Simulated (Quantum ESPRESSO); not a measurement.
# Band-structure run of Au (part 1 of 2)

The run: band-structure run of Au (P6₃/mmc, 2 atoms in the cell). Method and program: Kohn-Sham DFT of a periodic cell, PBEsol, GBRV 1.5 PBEsol, no spin polarisation (Quantum ESPRESSO 7.5).

The structure derives from an entry of the Crystallography Open Database.

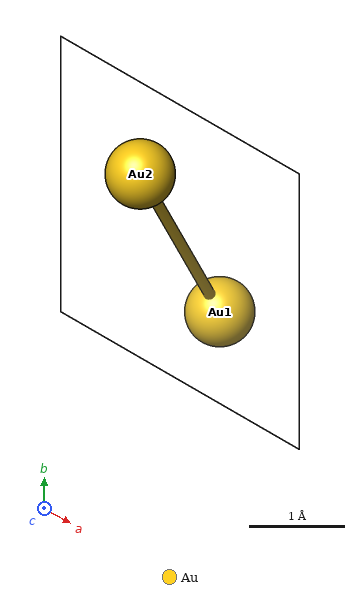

Figure 1. The structure as given in the input (ball-and-stick view of the cell of the calculation, along the c axis; atoms are numbered from 1 in the order of the input). An atom can appear more than once, as a periodic image. Near neighbours in the periodic cell (some may lie outside the picture): Au has 12 Au at 2.90 to 2.96 Å.

### Key numbers

```csv
quantity,value
outcome,converged
space group (tolerance 0.01 Å),P6₃/mmc (194)
electrons treated,22
free energy,−3122.4715 eV
Fermi energy,14.441 eV
gap on the k-point mesh,none (metallic)
pressure,−6.87 GPa
largest force (length of the vector),under 0.001 eV/Å
hardware,"2 threads of Arm Neoverse V2, 24 GiB of memory available, shared host"
wall time,26 s (CPU time 51 s)
peak memory,0.28 GiB
```

### Notes

Spin–orbit coupling is left out, which matters for Au. The cell is under a tension of 6.9 GPa at this level, so it is not at its equilibrium volume.

### Input
```
&CONTROL
  calculation = 'scf'
  prefix = 'pwscf'
  outdir = './tmp'
  pseudo_dir = './pseudo'
  tprnfor = .true.
  tstress = .true.
  disk_io = 'low'
/
&SYSTEM
  ibrav = 0
  celldm(1) = 8
  nat = 2
  ntyp = 1
  ecutwfc = 45
  ecutrho = 360
  nbnd = 18
  occupations = 'smearing'
  smearing = 'fd'
  degauss = 0.00367493
/
&ELECTRONS
  conv_thr = 4d-10
  electron_maxstep = 120
  mixing_beta = 0.5
/
ATOMIC_SPECIES
Au   196.9666 au_pbesol_v1.uspp.F.UPF
CELL_PARAMETERS alat
  0.6850257201768   0.0000000000000   0.0000000000000
 -0.3425128600884   0.5932496759248   0.0000000000000
  0.0000000000000   0.0000000000000   1.1527329360217
ATOMIC_POSITIONS crystal
Au     0.6666666667    0.3333333333    0.2500000000
Au     0.3333333333    0.6666666667    0.7500000000
K_POINTS automatic
11 11 6 0 0 0
```

### File bands.in
```
&CONTROL
  calculation = 'bands'
  prefix = 'pwscf'
  outdir = './tmp'
  pseudo_dir = './pseudo'
  disk_io = 'low'
  verbosity = 'high'
/
&SYSTEM
  ibrav = 0
  celldm(1) = 8
  nat = 2
  ntyp = 1
  ecutwfc = 45
  ecutrho = 360
  nbnd = 18
  occupations = 'smearing'
  smearing = 'fd'
  degauss = 0.00367493
/
&ELECTRONS
  conv_thr = 1d-08
  electron_maxstep = 120
  mixing_beta = 0.5
  diago_full_acc = .true.
  startingwfc = 'random'
/
ATOMIC_SPECIES
Au   196.9666 au_pbesol_v1.uspp.F.UPF
CELL_PARAMETERS alat
  0.6850257201768   0.0000000000000   0.0000000000000
 -0.3425128600884   0.5932496759248   0.0000000000000
  0.0000000000000   0.0000000000000   1.1527329360217
ATOMIC_POSITIONS crystal
Au     0.6666666667    0.3333333333    0.2500000000
Au     0.3333333333    0.6666666667    0.7500000000
K_POINTS crystal
60
 0.0000000000  0.0000000000  0.0000000000 1
 0.0625000000  0.0000000000  0.0000000000 1
 0.1250000000  0.0000000000  0.0000000000 1
 0.1875000000  0.0000000000  0.0000000000 1
 0.2500000000  0.0000000000  0.0000000000 1
 0.3125000000  0.0000000000  0.0000000000 1
 0.3750000000  0.0000000000  0.0000000000 1
 0.4375000000  0.0000000000  0.0000000000 1
 0.5000000000  0.0000000000  0.0000000000 1
 0.4583333333  0.0833333333  0.0000000000 1
 0.4166666667  0.1666666667  0.0000000000 1
 0.3750000000  0.2500000000  0.0000000000 1
 0.3333333333  0.3333333333  0.0000000000 1
 0.2962962963  0.2962962963  0.0000000000 1
 0.2592592593  0.2592592593  0.0000000000 1
 0.2222222222  0.2222222222  0.0000000000 1
 0.1851851852  0.1851851852  0.0000000000 1
 0.1481481481  0.1481481481  0.0000000000 1
 0.1111111111  0.1111111111  0.0000000000 1
 0.0740740741  0.0740740741  0.0000000000 1
 0.0370370370  0.0370370370  0.0000000000 1
 0.0000000000  0.0000000000  0.0000000000 1
 0.0000000000  0.0000000000  0.1250000000 1
 0.0000000000  0.0000000000  0.2500000000 1
 0.0000000000  0.0000000000  0.3750000000 1
 0.0000000000  0.0000000000  0.5000000000 1
 0.0625000000  0.0000000000  0.5000000000 1
 0.1250000000  0.0000000000  0.5000000000 1
 0.1875000000  0.0000000000  0.5000000000 1
 0.2500000000  0.0000000000  0.5000000000 1
 0.3125000000  0.0000000000  0.5000000000 1
 0.3750000000  0.0000000000  0.5000000000 1
 0.4375000000  0.0000000000  0.5000000000 1
 0.5000000000  0.0000000000  0.5000000000 1
 0.4666666667  0.0666666667  0.5000000000 1
 0.4333333333  0.1333333333  0.5000000000 1
 0.4000000000  0.2000000000  0.5000000000 1
 0.3666666667  0.2666666667  0.5000000000 1
 0.3333333333  0.3333333333  0.5000000000 1
 0.3030303030  0.3030303030  0.5000000000 1
 0.2727272727  0.2727272727  0.5000000000 1
 0.2424242424  0.2424242424  0.5000000000 1
 0.2121212121  0.2121212121  0.5000000000 1
 0.1818181818  0.1818181818  0.5000000000 1
 0.1515151515  0.1515151515  0.5000000000 1
 0.1212121212  0.1212121212  0.5000000000 1
 0.0909090909  0.0909090909  0.5000000000 1
 0.0606060606  0.0606060606  0.5000000000 1
 0.0303030303  0.0303030303  0.5000000000 1
 0.0000000000  0.0000000000  0.5000000000 1
 0.5000000000  0.0000000000  0.5000000000 1
 0.5000000000  0.0000000000  0.3750000000 1
 0.5000000000  0.0000000000  0.2500000000 1
 0.5000000000  0.0000000000  0.1250000000 1
 0.5000000000  0.0000000000  0.0000000000 1
 0.3333333333  0.3333333333  0.0000000000 1
 0.3333333333  0.3333333333  0.1250000000 1
 0.3333333333  0.3333333333  0.2500000000 1
 0.3333333333  0.3333333333  0.3750000000 1
 0.3333333333  0.3333333333  0.5000000000 1
```

Launch command:
```bash
OMP_NUM_THREADS=1 mpirun -n 2 pw.x -nk 2 -in pw.in > pw.out
OMP_NUM_THREADS=1 mpirun -n 2 pw.x -nk 2 -in bands.in > bands.out
```

### What the program printed
```
This program is part of the open-source Quantum ESPRESSO suite
     for quantum simulation of materials; please cite
         "P. Giannozzi et al., J. Phys.:Condens. Matter 21 395502 (2009);
         "P. Giannozzi et al., J. Phys.:Condens. Matter 29 465901 (2017);
         "P. Giannozzi et al., J. Chem. Phys. 152 154105 (2020);
          URL
     in publications or presentations arising from this work. More details at

     Message from routine setup:
     using ibrav=0 with symmetry is DISCOURAGED, use correct ibrav instead

     K-points division:     npool     =       2
     Subspace diagonalization in iterative solution of the eigenvalue problem:
     a serial algorithm will be used

     G-vector sticks info
     --------------------
     sticks:   dense  smooth     PW     G-vecs:    dense   smooth      PW
     Sum         745     367    121                27655     9825    1739

     Using Slab Decomposition

     bravais-lattice index     =            0
     lattice parameter (alat)  =       8.0000  a.u.
     unit-cell volume          =     239.8518 (a.u.)^3
     number of atoms/cell      =            2
     number of atomic types    =            1
     number of electrons       =        22.00
     number of Kohn-Sham states=           18
     kinetic-energy cutoff     =      45.0000  Ry
     charge density cutoff     =     360.0000  Ry
     scf convergence threshold =      4.0E-10
     mixing beta               =       0.5000
     number of iterations used =            8  plain     mixing
     Exchange-correlation= SLA  PW   PSX  PSC
                           (   1   4  10   8   0   0   0)

     celldm(1)=   8.000000  celldm(2)=   0.000000  celldm(3)=   0.000000
     celldm(4)=   0.000000  celldm(5)=   0.000000  celldm(6)=   0.000000

     crystal axes: (cart. coord. in units of alat)
               a(1) = (   0.685026   0.000000   0.000000 )
               a(2) = (  -0.342513   0.593250   0.000000 )
               a(3) = (   0.000000   0.000000   1.152733 )

     reciprocal axes: (cart. coord. in units 2 pi/alat)
               b(1) = (  1.459799  0.842815 -0.000000 )
               b(2) = (  0.000000  1.685631  0.000000 )
               b(3) = (  0.000000 -0.000000  0.867504 )

     PseudoPot. # 1 for Au read from file:
     au_pbesol_v1.uspp.F.UPF
     Pseudo is Ultrasoft + core correction, Zval = 11.0
     Generated by new atomic code, or converted to UPF format
     Using radial grid of  985 points,  7 beta functions with:
                l(1) =   0
                l(2) =   0
                l(3) =   1
                l(4) =   1
                l(5) =   2
                l(6) =   2
                l(7) =   3
     Q(r) pseudized with  6 coefficients,  rinner =    1.900   1.900   1.900
                                                       1.900   1.900   1.900
                                                       1.900

     atomic species   valence    mass     pseudopotential
     Au               11.00   196.96660     Au( 1.00)

     24 Sym. Ops., with inversion, found (12 have fractional translation)

   Cartesian axes

     site n.     atom                  positions (alat units)
         1        Au     tau(   1) = (   0.3425129   0.1977499   0.2881832  )
         2        Au     tau(   2) = (  -0.0000000   0.3954998   0.8645497  )

     number of k points=    64  Fermi-Dirac smearing, width (Ry)=  0.0037
                       cart. coord. in units 2pi/alat
        k(    1) = (   0.0000000   0.0000000   0.0000000), wk =   0.0027548
        k(    2) = (   0.0000000   0.0000000   0.1445839), wk =   0.0055096
        k(    3) = (   0.0000000   0.0000000   0.2891679), wk =   0.0055096
        k(    4) = (   0.0000000   0.0000000  -0.4337518), wk =   0.0027548
        k(    5) = (   0.0000000   0.1532392   0.0000000), wk =   0.0165289
        k(    6) = (   0.0000000   0.1532392   0.1445839), wk =   0.0330579
        k(    7) = (   0.0000000   0.1532392   0.2891679), wk =   0.0330579
        k(    8) = (   0.0000000   0.1532392  -0.4337518), wk =   0.0165289
        k(    9) = (   0.0000000   0.3064784   0.0000000), wk =   0.0165289
        k(   10) = (   0.0000000   0.3064784   0.1445839), wk =   0.0330579
        k(   11) = (   0.0000000   0.3064784   0.2891679), wk =   0.0330579
        k(   12) = (   0.0000000   0.3064784  -0.4337518), wk =   0.0165289
        k(   13) = (   0.0000000   0.4597175   0.0000000), wk =   0.0165289
        k(   14) = (   0.0000000   0.4597175   0.1445839), wk =   0.0330579
        k(   15) = (   0.0000000   0.4597175   0.2891679), wk =   0.0330579
        k(   16) = (   0.0000000   0.4597175  -0.4337518), wk =   0.0165289
        k(   17) = (   0.0000000   0.6129567   0.0000000), wk =   0.0165289
        k(   18) = (   0.0000000   0.6129567   0.1445839), wk =   0.0330579
        k(   19) = (   0.0000000   0.6129567   0.2891679), wk =   0.0330579
        k(   20) = (   0.0000000   0.6129567  -0.4337518), wk =   0.0165289
        k(   21) = (   0.0000000   0.7661959   0.0000000), wk =   0.0165289
        k(   22) = (   0.0000000   0.7661959   0.1445839), wk =   0.0330579
        k(   23) = (   0.0000000   0.7661959   0.2891679), wk =   0.0330579
        k(   24) = (   0.0000000   0.7661959  -0.4337518), wk =   0.0165289
        k(   25) = (   0.1327090   0.2298588   0.0000000), wk =   0.0165289
        k(   26) = (   0.1327090   0.2298588   0.1445839), wk =   0.0330579
        k(   27) = (   0.1327090   0.2298588   0.2891679), wk =   0.0330579
        k(   28) = (   0.1327090   0.2298588  -0.4337518), wk =   0.0165289
        k(   29) = (   0.1327090   0.3830979   0.0000000), wk =   0.0330579
        k(   30) = (   0.1327090   0.3830979   0.1445839), wk =   0.0661157
        k(   31) = (   0.1327090   0.3830979   0.2891679), wk =   0.0661157
        k(   32) = (   0.1327090   0.3830979  -0.4337518), wk =   0.0330579
        k(   33) = (   0.1327090   0.5363371   0.0000000), wk =   0.0330579
        k(   34) = (   0.1327090   0.5363371   0.1445839), wk =   0.0661157
        k(   35) = (   0.1327090   0.5363371   0.2891679), wk =   0.0661157
        k(   36) = (   0.1327090   0.5363371  -0.4337518), wk =   0.0330579
        k(   37) = (   0.1327090   0.6895763   0.0000000), wk =   0.0330579
        k(   38) = (   0.1327090   0.6895763   0.1445839), wk =   0.0661157
        k(   39) = (   0.1327090   0.6895763   0.2891679), wk =   0.0661157
        k(   40) = (   0.1327090   0.6895763  -0.4337518), wk =   0.0330579
        k(   41) = (   0.1327090   0.8428155   0.0000000), wk =   0.0165289
        k(   42) = (   0.1327090   0.8428155   0.1445839), wk =   0.0330579
        k(   43) = (   0.1327090   0.8428155   0.2891679), wk =   0.0330579
        k(   44) = (   0.1327090   0.8428155  -0.4337518), wk =   0.0165289
        k(   45) = (   0.2654180   0.4597175   0.0000000), wk =   0.0165289
        k(   46) = (   0.2654180   0.4597175   0.1445839), wk =   0.0330579
        k(   47) = (   0.2654180   0.4597175   0.2891679), wk =   0.0330579
        k(   48) = (   0.2654180   0.4597175  -0.4337518), wk =   0.0165289
        k(   49) = (   0.2654180   0.6129567   0.0000000), wk =   0.0330579
        k(   50) = (   0.2654180   0.6129567   0.1445839), wk =   0.0661157
        k(   51) = (   0.2654180   0.6129567   0.2891679), wk =   0.0661157
        k(   52) = (   0.2654180   0.6129567  -0.4337518), wk =   0.0330579
        k(   53) = (   0.2654180   0.7661959   0.0000000), wk =   0.0330579
        k(   54) = (   0.2654180   0.7661959   0.1445839), wk =   0.0661157
        k(   55) = (   0.2654180   0.7661959   0.2891679), wk =   0.0661157
        k(   56) = (   0.2654180   0.7661959  -0.4337518), wk =   0.0330579
        k(   57) = (   0.3981271   0.6895763   0.0000000), wk =   0.0165289
        k(   58) = (   0.3981271   0.6895763   0.1445839), wk =   0.0330579
        k(   59) = (   0.3981271   0.6895763   0.2891679), wk =   0.0330579
        k(   60) = (   0.3981271   0.6895763  -0.4337518), wk =   0.0165289
        k(   61) = (   0.3981271   0.8428155   0.0000000), wk =   0.0165289
        k(   62) = (   0.3981271   0.8428155   0.1445839), wk =   0.0330579
        k(   63) = (   0.3981271   0.8428155   0.2891679), wk =   0.0330579
        k(   64) = (   0.3981271   0.8428155  -0.4337518), wk =   0.0165289

     Dense  grid:    27655 G-vectors     FFT dimensions: (  36,  36,  60)

     Smooth grid:     9825 G-vectors     FFT dimensions: (  24,  24,  40)

     Initial potential from superposition of free atoms

     starting charge      21.9998, renormalised to      22.0000
     Starting wfcs are   18 randomized atomic wfcs

     Self-consistent Calculation

     iteration #  1     ecut=    45.00 Ry     beta= 0.50
     Davidson diagonalization with overlap
     ethr =  1.00E-02,  avg # of iterations =  4.9

     Threshold (ethr) on eigenvalues was too large:
     Diagonalizing with lowered threshold

     Davidson diagonalization with overlap
     ethr =  6.72E-04,  avg # of iterations =  1.2

     total energy              =    -229.45646279 Ry
     estimated scf accuracy    <       0.14966892 Ry

     iteration #  2     ecut=    45.00 Ry     beta= 0.50
     Davidson diagonalization with overlap
     ethr =  6.80E-04,  avg # of iterations =  2.1

     total energy              =    -229.49584222 Ry
     estimated scf accuracy    <       0.01083187 Ry

     iteration #  3     ecut=    45.00 Ry     beta= 0.50
     Davidson diagonalization with overlap
     ethr =  4.92E-05,  avg # of iterations =  2.5

     total energy              =    -229.49731193 Ry
     estimated scf accuracy    <       0.00068140 Ry

     iteration #  4     ecut=    45.00 Ry     beta= 0.50
     Davidson diagonalization with overlap
     ethr =  3.10E-06,  avg # of iterations =  5.4

     total energy              =    -229.49740315 Ry
     estimated scf accuracy    <       0.00011034 Ry

     iteration #  5     ecut=    45.00 Ry     beta= 0.50
     Davidson diagonalization with overlap
     ethr =  5.02E-07,  avg # of iterations =  2.0

     total energy              =    -229.49742167 Ry
     estimated scf accuracy    <       0.00000203 Ry

     iteration #  6     ecut=    45.00 Ry     beta= 0.50
     Davidson diagonalization with overlap
     ethr =  9.22E-09,  avg # of iterations =  4.4

     total energy              =    -229.49742376 Ry
     estimated scf accuracy    <       0.00000001 Ry

     iteration #  7     ecut=    45.00 Ry     beta= 0.50
     Davidson diagonalization with overlap
     ethr =  4.78E-11,  avg # of iterations =  4.6

     total energy              =    -229.49742377 Ry
     estimated scf accuracy    <       0.00000006 Ry

     iteration #  8     ecut=    45.00 Ry     beta= 0.50
     Davidson diagonalization with overlap
     ethr =  4.78E-11,  avg # of iterations =  2.0

     total energy              =    -229.49742378 Ry
     estimated scf accuracy    <          1.1E-09 Ry

     iteration #  9     ecut=    45.00 Ry     beta= 0.50
     Davidson diagonalization with overlap
     ethr =  4.78E-12,  avg # of iterations =  1.6

     total energy              =    -229.49742377 Ry
     estimated scf accuracy    <          4.2E-10 Ry

     iteration # 10     ecut=    45.00 Ry     beta= 0.50
     Davidson diagonalization with overlap
     ethr =  1.90E-12,  avg # of iterations =  2.0

     End of self-consistent calculation

          k = 0.0000 0.0000 0.0000 (  1237 PWs)   bands (ev):

     5.0126   7.4405   9.8484  10.1277  10.1277  10.4158  10.4158  11.0794
    11.0794  12.3462  12.3462  13.4540  16.9290  29.1222  30.1608  31.2677
    32.5528  32.5530

          k = 0.0000 0.0000 0.1446 (  1232 PWs)   bands (ev):

     5.2313   7.4184   9.8005  10.0849  10.0849  10.3550  10.3550  11.2313
    11.2313  12.2230  12.3114  12.3114  18.5994  28.6141  30.3570  30.7907
    32.3788  32.3788

          k = 0.0000 0.0000 0.2892 (  1208 PWs)   bands (ev):

     5.8425   7.2376   9.7227  10.0465  10.0465  10.2181  10.2181  10.6550
    11.5662  11.5662  12.1781  12.1781  21.5555  27.4377  29.6190  29.9519
    32.3396  32.3396

          k = 0.0000 0.0000-0.4338 (  1208 PWs)   bands (ev):

     6.6530   6.6530   9.8551   9.8551  10.0936  10.0936  10.0936  10.0936
    11.9173  11.9173  11.9173  11.9173  24.7525  24.7525  29.4020  29.4020
    32.8360  32.8361

          k = 0.0000 0.1532 0.0000 (  1218 PWs)   bands (ev):

     5.2644   7.6465   9.7671  10.1888  10.2925  10.3385  10.5697  10.8830
    10.9826  11.5729  12.3848  14.5499  16.9311  29.0493  30.5043  30.5050
    31.3273  32.2430
```
